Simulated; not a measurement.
# KBr: thermal expansion from first principles

KBr (space group Fm3̄m, No. 225); a = 6.372 Å. Computed with LDA phonons from the program in the quasi-harmonic approximation.

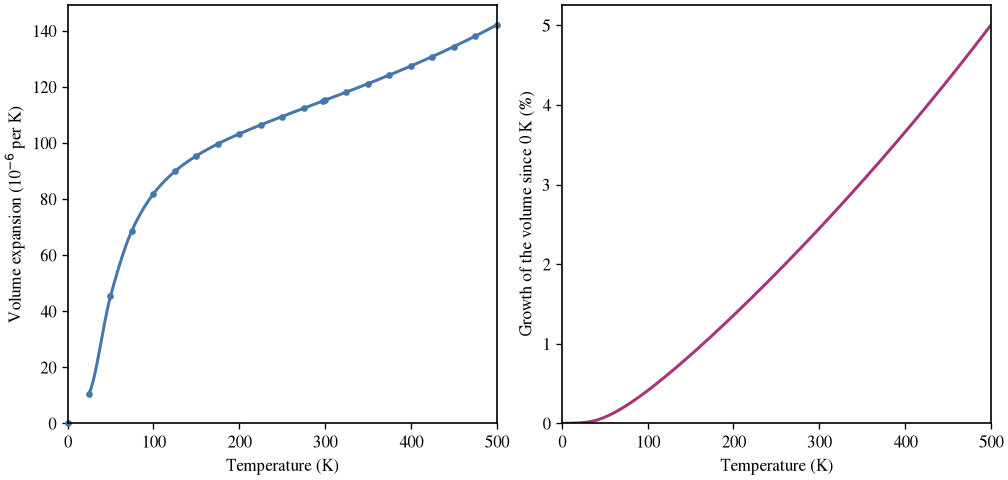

At 300 K the volume grows by 115.2 × 10⁻⁶ per kelvin, which is 38.4 × 10⁻⁶ for a length. From 0 to 500 K the volume grows by 5.01 % in all. These are quasi-harmonic values: phonons at several volumes, no other anharmonic effects.

Run time: 12 min on 4 threads of Arm Neoverse V1, shared host (DFPT phonons and thermal expansion, LDA, KBr, 2 atoms, k-mesh 8×8×8, cutoff 487.2 eV, q-mesh 4×4×4).
